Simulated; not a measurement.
# YRh: two normal modes frozen in, part 3 of 3

Aim: map the energy of YRh (Pm-3m, No. 221; 2 atoms in the cell) over two coordinates, and find its wells, ridges and stiffness.

DFT PBEsol, scalar-relativistic, plane waves, PAW.

## (16) Energy over the grid

10 points were computed, 39 more follow by symmetry. Energies in eV, from the relaxed high-symmetry cell:

| amplitude of mode 6 (146 cm⁻¹), largest displacement (Å) ↓, amplitude of mode 4 (146 cm⁻¹), largest displacement (Å) → | −0.215 | −0.143 | −0.072 | 0.000 | 0.072 | 0.143 | 0.215 |
| --- | --- | --- | --- | --- | --- | --- | --- |
| 0.215 | 0.715 | 0.488 | 0.350 | 0.305 | 0.350 | 0.488 | 0.715 |
| 0.143 | 0.488 | 0.293 | 0.175 | 0.135 | 0.175 | 0.293 | 0.488 |
| 0.072 | 0.350 | 0.175 | 0.069 | 0.034 | 0.069 | 0.175 | 0.350 |
| 0.000 | 0.305 | 0.135 | 0.034 | 0.000 | 0.034 | 0.135 | 0.305 |
| −0.072 | 0.350 | 0.175 | 0.069 | 0.034 | 0.069 | 0.175 | 0.350 |
| −0.143 | 0.488 | 0.293 | 0.175 | 0.135 | 0.175 | 0.293 | 0.488 |
| −0.215 | 0.715 | 0.488 | 0.350 | 0.305 | 0.350 | 0.488 | 0.715 |

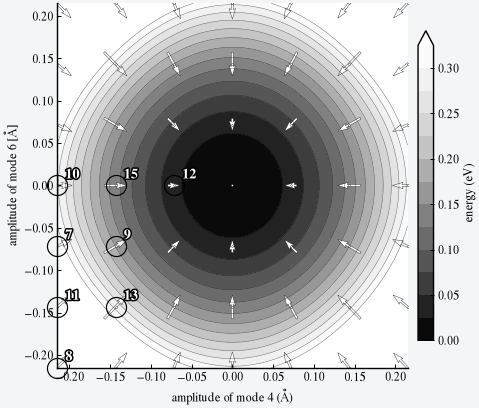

The map; numbers mark the steps of this session that print a point's run. The picture shows filled contours, dots at the grid points, arrows along the force (downhill), longer where it is stronger, one colour for all values above the top of the scale.

On the same grid, largest force on an atom (eV/Å):

```
amplitude of mode 6 (146 cm⁻¹), largest displacement (Å) ↓, amplitude of mode 4 (146 cm⁻¹), largest displacement (Å) →  −0.215  −0.143  −0.072  0.000  0.072  0.143  0.215
                                                                                                                 0.215    2.86    2.21    1.71   1.51   1.71   2.21   2.86
                                                                                                                 0.143    2.21    1.67    1.21   1.02   1.21   1.67   2.21
                                                                                                                 0.072    1.71    1.21    0.74   0.50   0.74   1.21   1.71
                                                                                                                 0.000    1.51    1.02    0.50   0.00   0.50   1.02   1.51
                                                                                                                −0.072    1.71    1.21    0.74   0.50   0.74   1.21   1.71
                                                                                                                −0.143    2.21    1.67    1.21   1.02   1.21   1.67   2.21
                                                                                                                −0.215    2.86    2.21    1.71   1.51   1.71   2.21   2.86
```

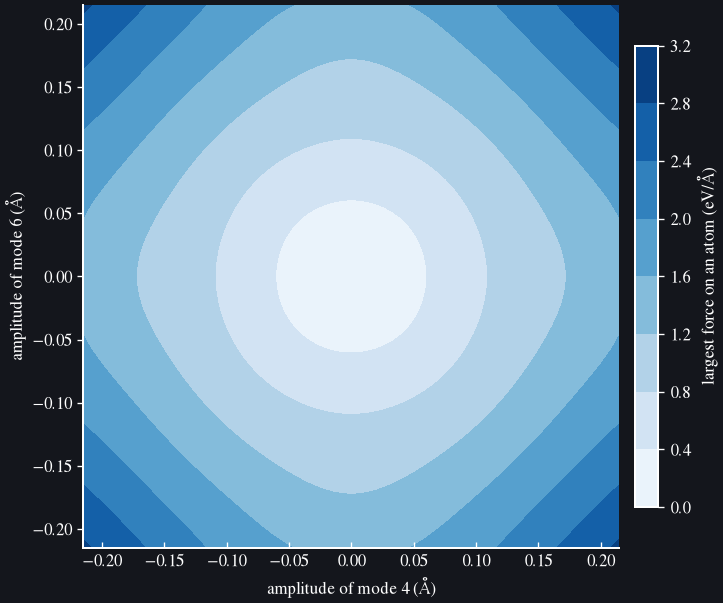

The largest force on an atom over the grid. The picture shows filled contours.

## (17) Summary of results

The summary covers parts 1 to 3. Changes of volume or cell count from the first structure of part 1.

| quantity | value |
| --- | --- |
| relaxed cell | a = 3.383 Å, b = 3.383 Å, c = 3.383 Å, α = 90.00°, β = 90.00°, γ = 90.00° |
| space group (0.01 Å) | Pm-3m (No. 221) |
| volume | 19.37 Å³/atom |
| formation energy (elements from runs with the same settings, not shown) | -0.80 eV/atom |
| lowest point | (0.000 Å, 0.000 Å), 0.000 eV |
| highest computed point | (−0.215 Å, −0.215 Å), 0.715 eV above the lowest |
| modes | 6 from 0 to 146 cm⁻¹ |
| largest force on an atom (eV/Å) | 0.00 at (0.000 Å, 0.000 Å) to 2.86 at (−0.215 Å, −0.215 Å); 0.00 at the lowest point |
| time for all points | 4.8 min on 1 thread, shared host |
| step 14, run with n_extra_bands 32, accuracy medium (against step 13) | 0.0 meV/atom |

What this shows: The cell shrank by 2.1 % in volume on relaxing. The start is a reported cell, which holds thermal expansion that this zero-temperature run lacks. The cell is stable against its own zone-centre modes, which says nothing of other wave vectors. The lowest computed point is at (0.000 Å, 0.000 Å), which is the relaxed high-symmetry cell itself. No other kind of well shows on this grid. The highest computed point, (−0.215 Å, −0.215 Å), lies 0.715 eV above the lowest. Round the minimum the two coordinates are nearly uncoupled. With the other coordinates free, the energies away from the reference would be the same or lower.

Hardware used for the timed run behind this: one thread of Intel Xeon Platinum 8175M (Skylake/Cascade Lake). The machine was shared with other jobs. The program was a development build.
